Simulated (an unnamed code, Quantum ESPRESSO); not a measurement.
# CaO (Lime): third-order response, part 2 of 3

Wanted: vibrational spectra of CaO (Lime) from linear and non-linear response.

Quantum ESPRESSO 8.0 development, patched; DFT LDA, scalar-relativistic, plane waves, PseudoDojo norm-conserving pseudopotentials.

So far. Step 2 (A first look): A gap of 3.5 eV opens on this mesh, so the crystal is taken as an insulator; the start stands at -7.6 GPa. Step 4 (Self-consistent run for the response): The cell stands at -0.029 GPa, close enough for phonons. The relaxed cell has a = 4.704 Å (conventional setting).

## 5. Zone-centre response

At q = 0 one unit cell holds all displacements; symmetry groups them into irreducible representations that are solved one by one. The response to a field gives ε∞ and the Born charges, which polar modes need. Third-order response adds the Raman tensors.

The input, ph.in:

```
phonons
&INPUTPH
  prefix = 'x'
  outdir = './tmp'
  fildyn = 'g.dyn'
  tr2_ph = 1.0d-18
  epsil  = .true.
  lraman = .true.
  elop   = .true.
/
0.000000000000 0.000000000000 0.000000000000
```

On the command line:

```sh
> OMP_NUM_THREADS=1 mpirun -n 2 ph.x -nk 2 -in ph.in > ph.out
```

Output:

```text
[banners, grids, parts of the stress and lines that vanish by symmetry left out]
[banner, memory and clock lines left out]
Program PHONON v.8.0dev

     Dynamical matrices for q-points given in input
     (   1q-points):
       N         xq(1)         xq(2)         xq(3)
       1   0.000000000   0.000000000   0.000000000

     ./tmp/x.save/

     IMPORTANT: XC functional enforced from input :
     Exchange-correlation= PW
                           (   1   4   0   0   0   0   0)
     Any further DFT definition will be discarded
     Please, verify this is what you really want

     G-vector sticks info

     Reading collected, re-writing distributed wavefunctions in ./tmp/

     Number and degeneracy of irreps per q-point
       N         xq(1)         xq(2)         xq(3)   N irreps
       1   0.000000000   0.000000000   0.000000000       2
        3   3

     Calculation of q =    0.0000000   0.0000000   0.0000000

     phonons

     bravais-lattice index     =            2
     lattice parameter (alat)  =       8.8895  a.u.
     unit-cell volume          =     175.6195 (a.u.)^3
     number of atoms/cell      =            2
     number of atomic types    =            2
     kinetic-energy cut-off    =      84.0000  Ry
     charge density cut-off    =     336.0000  Ry
     convergence threshold     =      1.0E-18
     beta                      =       0.7000
     number of iterations used =            4
     Exchange-correlation= PW
                           (   1   4   0   0   0   0   0)

     celldm(1)=    8.88951  celldm(2)=    0.00000  celldm(3)=    0.00000
     celldm(4)=    0.00000  celldm(5)=    0.00000  celldm(6)=    0.00000

     crystal axes: (cart. coord. in units of alat)
               a(1) = ( -0.5000  0.0000  0.5000 )
               a(2) = (  0.0000  0.5000  0.5000 )
               a(3) = ( -0.5000  0.5000  0.0000 )

     reciprocal axes: (cart. coord. in units 2 pi/alat)
               b(1) = ( -1.0000 -1.0000  1.0000 )
               b(2) = (  1.0000  1.0000  1.0000 )
               b(3) = ( -1.0000  1.0000 -1.0000 )

     Atoms inside the unit cell:

     Cartesian axes

     site n.  atom      mass           positions (alat units)
        1  Ca     40.0780   tau(    1) = (    0.00000    0.00000    0.00000  )
        2  O      15.9990   tau(    2) = (   -0.50000    0.50000    0.50000  )

     Computing dynamical matrix for
                    q = (   0.0000000   0.0000000   0.0000000 )

     49 Sym.Ops. (with q -> -q+G )

     G cutoff =  672.5657  (  18197 G-vectors)     FFT grid: ( 40, 40, 40)
     number of k points=    29
                       cart. coord. in units 2pi/alat
        k(    1) = (   0.0000000   0.0000000   0.0000000), wk =   0.0039062
        k(    2) = (  -0.1250000   0.1250000  -0.1250000), wk =   0.0312500
        k(    3) = (  -0.2500000   0.2500000  -0.2500000), wk =   0.0312500
        [... further k-points left out ...]

     PseudoPot. # 1 for Ca read from file:
     ./pseudo/Ca.upf
     Pseudo is Norm-conserving + core correction, Zval = 10.0

     PseudoPot. # 2 for O  read from file:
     ./pseudo/O.upf
     Pseudo is Norm-conserving + core correction, Zval =  6.0

     Mode symmetry, O_h (m-3m)  point group:

     Electric field:
     Dielectric constant
     Born effective charges as d Force / d E
     Raman tensor
     Electro-optic tensor

     Atomic displacements:
     There are    2 irreducible representations

     Representation     1      3 modes -  To be done

     Representation     2      3 modes -  To be done

     Alpha used in Ewald sum =   2.8000

     Electric Fields Calculation

     The passes end when |ddv_scf|^2 is under  8.7E-20 (on this mesh; tr2_ph alone asks  1.0E-18)

      iter #   1   av.it.:   6.6
      thresh= 1.000E-02 alpha_mix =  0.700 |ddv_scf|^2 =  1.832E-08

      [... iterations left out ...]
      iter #   8   av.it.:  12.5
      thresh= 2.574E-10 alpha_mix =  0.700 |ddv_scf|^2 =  1.260E-20

     End of electric fields calculation

          Dielectric constant in cartesian axis

          (       3.870661463       0.000000000       0.000000000 )
          (       0.000000000       3.870661463       0.000000000 )
          (      -0.000000000      -0.000000000       3.870661463 )

          Effective charges (d Force / dE) in cartesian axis without acoustic sum rule applied (asr)

           atom    1  Ca    Mean Z*:        2.37852
      Ex  (        2.37852       -0.00000        0.00000 )
      Ey  (       -0.00000        2.37852       -0.00000 )
      Ez  (        0.00000       -0.00000        2.37852 )
           atom    2  O     Mean Z*:       -2.37887
      Ex  (       -2.37887       -0.00000       -0.00000 )
      Ey  (       -0.00000       -2.37887       -0.00000 )
      Ez  (        0.00000        0.00000       -2.37887 )

          Effective charges Sum: Mean:       -0.00035
             -0.00035       -0.00000        0.00000
             -0.00000       -0.00035       -0.00000
              0.00000       -0.00000       -0.00035

          Effective charges (d Force / dE) in cartesian axis with asr applied:
           atom    1  Ca    Mean Z*:        2.37870
      E*x (        2.37870        0.00000        0.00000 )
      E*y (        0.00000        2.37870       -0.00000 )
      E*z (        0.00000       -0.00000        2.37870 )
           atom    2  O     Mean Z*:       -2.37870
      E*x (       -2.37870       -0.00000       -0.00000 )
      E*y (        0.00000       -2.37870        0.00000 )
      E*z (       -0.00000        0.00000       -2.37870 )

     Calling punch_plot_e
     Writing on file  drho

     Computing Pc [DH,Drho] |psi>

     Derivative coefficient:  0.001000    Threshold: 1.00E-12
     Message from routine dhdrhopsi:
     some bands at k + dk did not converge to eth_ns: the Raman tensors may be inaccurate, compare with a run at another eth_ns or dek
     Non-scf  u_k: avg # of iterations = 20.9
     Non-scf Du_k: avg # of iterations = 31.5

          Dielectric constant from finite-differences

          (       3.870669456       0.000000000      -0.000000000 )
          (       0.000000000       3.870669456      -0.000000000 )
          (      -0.000000000      -0.000000000       3.870669456 )

              Electro-optic tensor is defined as
            the derivative of the dielectric tensor
              with respect to one electric field
                 units are Rydberg a.u.

            to obtain the static chi^2 multiply by 1/2

            to convert to pm/Volt multiply per 2.7502

          Electro-optic tensor in cartesian axis:

          (      -0.000000000      -0.000000000       0.000000000 )
          (       0.000000000       0.000000000       0.000000000 )
          (      -0.000000000      -0.000000000      -0.000000000 )

          (      -0.000000000       0.000000000      -0.000000000 )
          (      -0.000000000      -0.000000000      -0.000000000 )
          (       0.000000000      -0.000000000      -0.000000000 )

          (      -0.000000000       0.000000000       0.000000000 )
          (      -0.000000000       0.000000000      -0.000000000 )
          (      -0.000000000      -0.000000000       0.000000000 )

          Electro-optic tensor: contribution #   1

          (      -0.000000000       0.000000000      -0.000000000 )
          (      -0.000000000      -0.000000000      -0.000000000 )
          (      -0.000000000      -0.000000000      -0.000000000 )

          (      -0.000000000      -0.000000000      -0.000000000 )
          (      -0.000000000      -0.000000000       0.000000000 )
          (      -0.000000000       0.000000000      -0.000000000 )

          (      -0.000000000       0.000000000      -0.000000000 )
          (       0.000000000      -0.000000000       0.000000000 )
          (      -0.000000000      -0.000000000       0.000000000 )

          Electro-optic tensor: contribution #   2

          (      -0.000000000       0.000000000      -0.000000000 )
          (      -0.000000000       0.000000000      -0.000000000 )
          (       0.000000000       0.000000000      -0.000000000 )

          (      -0.000000000       0.000000000      -0.000000000 )
          (       0.000000000      -0.000000000       0.000000000 )
          (       0.000000000       0.000000000      -0.000000000 )

          (       0.000000000       0.000000000       0.000000000 )
          (      -0.000000000       0.000000000       0.000000000 )
          (       0.000000000       0.000000000       0.000000000 )

     Computing Second order response

      iter #   1   av.it.:   8.7
      thresh= 1.000E-02 alpha_mix =  0.700 |ddv_scf|^2 =  1.570E-07

      [... iterations left out ...]
      iter #   9   av.it.:  13.8
      thresh= 6.630E-11 alpha_mix =  0.700 |ddv_scf|^2 =  8.220E-21

          Raman tensor (au^-1) in cartesian axis

           atom      1
          (       0.000000000       0.000000000       0.000000000 )
          (       0.000000000      -0.000000000      -0.000000000 )
          (      -0.000000000      -0.000000000       0.000000000 )

          (      -0.000000000       0.000000000       0.000000000 )
          (      -0.000000000       0.000000000      -0.000000000 )
          (      -0.000000000      -0.000000000       0.000000000 )

          (       0.000000000       0.000000000       0.000000000 )
          (       0.000000000       0.000000000       0.000000000 )
          (      -0.000000000       0.000000000       0.000000000 )

           atom      2
          (      -0.000000000      -0.000000000       0.000000000 )
          (      -0.000000000      -0.000000000      -0.000000000 )
          (      -0.000000000      -0.000000000       0.000000000 )

          (       0.000000000      -0.000000000      -0.000000000 )
          (       0.000000000       0.000000000       0.000000000 )
          (      -0.000000000       0.000000000      -0.000000000 )

          (      -0.000000000       0.000000000       0.000000000 )
          (      -0.000000000       0.000000000      -0.000000000 )
          (       0.000000000       0.000000000       0.000000000 )

     Raman tensor (A^2)

     atom #    1    pol.  1
      0.258973624929E-22      0.164016629122E-21      0.578374429008E-21
      0.164016629122E-21     -0.250341170764E-21     -0.664698970651E-21
     -0.802818237279E-21     -0.940937503908E-21      0.258973624929E-22
     atom #    1    pol.  2
     -0.733758603965E-21      0.233076262436E-21      0.647434062322E-21
     -0.871877870594E-21      0.949569958072E-22     -0.142435493711E-20
[...]
atom #    1    pol.  3
[...]
atom #    2    pol.  1
[...]
atom #    2    pol.  2
[...]
atom #    2    pol.  3
[...]
0.100999713722E-20      0.112221904136E-21      0.163153383705E-20

     Representation #   1 modes #   1   2   3

     Self-consistent Calculation

     The passes end when |ddv_scf|^2 is under  8.7E-20 (on this mesh; tr2_ph alone asks  1.0E-18)

      iter #   1   av.it.:   7.5
      thresh= 1.000E-02 alpha_mix =  0.700 |ddv_scf|^2 =  7.594E-07

      [... iterations left out ...]
      iter #   8   av.it.:  12.7
      thresh= 5.054E-10 alpha_mix =  0.700 |ddv_scf|^2 =  3.819E-20

     End of self-consistent calculation

     Convergence has been achieved

     Representation #   2 modes #   4   5   6

     Self-consistent Calculation

     The passes end when |ddv_scf|^2 is under  8.7E-20 (on this mesh; tr2_ph alone asks  1.0E-18)

      iter #   1   av.it.:   7.8
      thresh= 1.000E-02 alpha_mix =  0.700 |ddv_scf|^2 =  1.404E-06

      [... iterations left out ...]
      iter #   8   av.it.:  12.7
      thresh= 9.914E-11 alpha_mix =  0.700 |ddv_scf|^2 =  5.388E-20

     End of self-consistent calculation

     Convergence has been achieved

     Number of q in the star =    1
     List of q in the star:
          1   0.000000000   0.000000000   0.000000000

          Dielectric constant in cartesian axis

          (       3.870661463       0.000000000       0.000000000 )
          (       0.000000000       3.870661463       0.000000000 )
          (      -0.000000000      -0.000000000       3.870661463 )

          Effective charges (d Force / dE) in cartesian axis without acoustic sum rule applied (asr)

           atom    1  Ca    Mean Z*:        2.37852
      Ex  (        2.37852       -0.00000        0.00000 )
      Ey  (       -0.00000        2.37852       -0.00000 )
      Ez  (        0.00000       -0.00000        2.37852 )
           atom    2  O     Mean Z*:       -2.37887
      Ex  (       -2.37887       -0.00000       -0.00000 )
      Ey  (       -0.00000       -2.37887       -0.00000 )
      Ez  (        0.00000        0.00000       -2.37887 )

          Effective charges Sum: Mean:       -0.00035
             -0.00035       -0.00000        0.00000
             -0.00000       -0.00035       -0.00000
              0.00000       -0.00000       -0.00035

          Effective charges (d Force / dE) in cartesian axis with asr applied:
           atom    1  Ca    Mean Z*:        2.37870
      E*x (        2.37870        0.00000        0.00000 )
      E*y (        0.00000        2.37870       -0.00000 )
      E*z (        0.00000       -0.00000        2.37870 )
           atom    2  O     Mean Z*:       -2.37870
      E*x (       -2.37870       -0.00000       -0.00000 )
      E*y (        0.00000       -2.37870        0.00000 )
      E*z (       -0.00000        0.00000       -2.37870 )

     Diagonalizing the dynamical matrix

     q = (    0.000000000   0.000000000   0.000000000 )

 **************************************************************************
     freq (    1) =      -0.033068 [THz] =      -1.103037 [cm-1]
     freq (    2) =      -0.033068 [THz] =      -1.103037 [cm-1]
     freq (    3) =      -0.033068 [THz] =      -1.103037 [cm-1]
     freq (    4) =       8.720875 [THz] =     290.897092 [cm-1]
     freq (    5) =       8.720875 [THz] =     290.897092 [cm-1]
     freq (    6) =       8.720875 [THz] =     290.897092 [cm-1]
 **************************************************************************

     Mode symmetry, O_h (m-3m)  point group:

     freq (   1-   3) =         -1.1  [cm-1]   --> T_1u G_15  G_4- I
     freq (   4-   6) =        290.9  [cm-1]   --> T_1u G_15  G_4- I
```

Numbers from this step:

```
miss of the charge sum rule                                       : 3.50e-4 e
largest acoustic frequency at the zone centre before the sum rule : -1.1 cm⁻¹
highest optical zone-centre mode (no LO-TO term)                  : 290.9 cm⁻¹
lowest optical zone-centre mode                                   : 290.9 cm⁻¹
mean high-frequency dielectric constant                           : 3.871
largest Born charge in size (third of the trace)                  : 2.379 e
```

Born charge (rows field, columns displacement), before the sum rule (e), principal values of the symmetric part by kind of site:

```
atom  atoms with these values    low  middle   high   mean
 Ca1                        1   2.38    2.38   2.38   2.38
  O2                        1  -2.38   -2.38  -2.38  -2.38
```

In full for Ca1:

```
2.38 0.00 0.00
0.00 2.38 0.00
0.00 0.00 2.38
```

High-frequency dielectric tensor:

```
3.87 0.00 0.00
0.00 3.87 0.00
0.00 0.00 3.87
```

The acoustic modes at Γ come out as far as 1.1 cm⁻¹ from zero, where they should vanish, a small numerical error; the Born charges miss their sum rule by 3.5e-4 e, which is good.

## 6. Zone-centre analysis

A rigid shift of the crystal must cost nothing, but grids and finite bases break this; the acoustic sum rule is imposed before the matrix is diagonalised again. With Born charges the intensities follow, and the static dielectric tensor.

The input, dynmat.in:

```
&INPUT
  fildyn = 'g.dyn'
  asr    = 'simple'
  fileig = 'dynmat.eig'
  lperm  = .true.
/
```

On the command line:

```sh
> dynmat.x -in dynmat.in > dynmat.out
```

Output:

```text
[banner, memory and clock lines left out]
Program DYNMAT v.8.0dev

     Reading Dynamical Matrix from file g.dyn
     ...Force constants read
     ...epsilon and Z* read
     ...Raman cross sections read
     A direction for q was not specified:TO-LO splitting will be absent

     Polarizability (A^3 units)
     multiply by 0.511016 for Clausius-Mossotti correction (not under assume_isolated = 'mt')
         5.944952    0.000000   -0.000000
         0.000000    5.944952   -0.000000
         0.000000    0.000000    5.944952

     IR activities are in (D/A)^2/amu units

# mode   [cm-1]    [THz]      IR
    1     -0.00   -0.0000    0.0000
    2     -0.00   -0.0000    0.0000
    3      0.00    0.0000    0.0000
    4    290.90    8.7211   11.4165
    5    290.90    8.7211   11.4165
    6    290.90    8.7211   11.4165

Electronic dielectric permittivity tensor (relative, adimensional)
         3.870661    0.000000   -0.000000
         0.000000    3.870661   -0.000000
         0.000000    0.000000    3.870661

 ... with zone-center polar mode contributions
        14.926897    0.000000   -0.000000
         0.000000   14.926897    0.000000
        -0.000000    0.000000   14.926897
```

Read from the output:

* mean static dielectric constant: 14.93

Unit eigenvectors of the mass-weighted matrix after the sum rule; no LO-TO term. The modes at Γ (shares of kinetic energy by element, %):

```
mode  frequency (cm⁻¹)  symmetry  Ca %  O %
   1               0.0  acoustic    71   29
   2               0.0  acoustic    71   29
   3               0.0  acoustic    71   29
   4             290.9       T1u    29   71
   5             290.9       T1u    29   71
   6             290.9       T1u    29   71
```

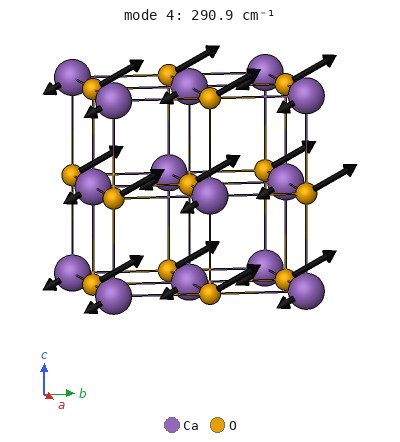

Displacement patterns of mode 4 at Γ; arrows are exaggerated. Some periodic images of atoms are drawn too.

Degenerate modes summed, no LO-TO term. Lines of the infrared spectrum (strongest = 100):

```
position (cm⁻¹)  lines merged  label  IR intensity, relative
            291             3    T1u                     100
```

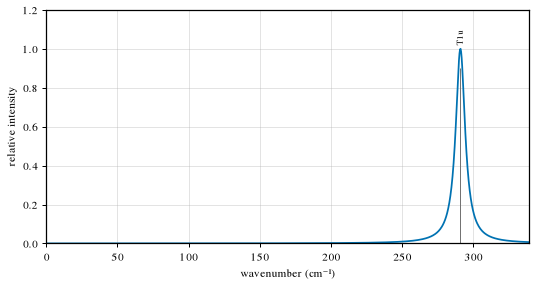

The infrared spectrum, broadened with Lorentzians of width 8 cm⁻¹; bars mark the lines.

Static dielectric tensor (ions relaxed, fixed cell):

```
14.93  0.00  0.00
 0.00 14.93  0.00
 0.00  0.00 14.93
```

The rule moves no optical mode by more than 0.1 cm⁻¹.

## 7. Sum rules set otherwise (asr crystal)

The rule can be imposed in more than one way; the choices should agree where the raw error is small.

The input, dynmat.in:

```
&INPUT
  fildyn = 'g.dyn'
  asr    = 'crystal'
  fileig = 'dynmat.eig'
  lperm  = .true.
/
```

On the command line:

```sh
> dynmat.x -in dynmat.in > dynmat.out
```

Output:

```text
[banner, memory and clock lines left out]
Program DYNMAT v.8.0dev

     Reading Dynamical Matrix from file g.dyn
     ...Force constants read
     ...epsilon and Z* read
     ...Raman cross sections read
     Acoustic Sum Rule: || Z*(ASR) - Z*(orig)|| =    4.273618E-04
     Acoustic Sum Rule: ||dyn(ASR) - dyn(orig)||=    1.418509E-05
     A direction for q was not specified:TO-LO splitting will be absent

     Polarizability (A^3 units)
     multiply by 0.511016 for Clausius-Mossotti correction (not under assume_isolated = 'mt')
         5.944952    0.000000   -0.000000
         0.000000    5.944952   -0.000000
         0.000000    0.000000    5.944952

     IR activities are in (D/A)^2/amu units

# mode   [cm-1]    [THz]      IR
    1     -0.00   -0.0000    0.0000
    2     -0.00   -0.0000    0.0000
    3      0.00    0.0000    0.0000
    4    290.90    8.7210   11.4165
    5    290.90    8.7210   11.4165
    6    290.90    8.7210   11.4165

Electronic dielectric permittivity tensor (relative, adimensional)
         3.870661    0.000000   -0.000000
         0.000000    3.870661   -0.000000
         0.000000    0.000000    3.870661

 ... with zone-center polar mode contributions
        14.927092    0.000000    0.000000
         0.000000   14.927092    0.000000
         0.000000    0.000000   14.927092
```

Zone-centre frequencies as printed; negative means imaginary. Modes:

```
mode  frequency (cm⁻¹)
   1                 0
   2                 0
   3                 0
   4             290.9
   5             290.9
   6             290.9
```

Against the first rule no mode moves by more than 0.1 cm⁻¹.

(Continued in part 3 of 3.)

[Host names and launcher messages were left out of these logs when they were recorded.]

[Logs are printed without paths, hosts, clocks, repeated set-up lines and the standing remarks that a program may print on its own settings, such as how far it seeks lower states.]

[Hosts, paths, dates, database ids (printed as entryN), source tags and the programs' standing remarks are cut or masked in the printed files.]
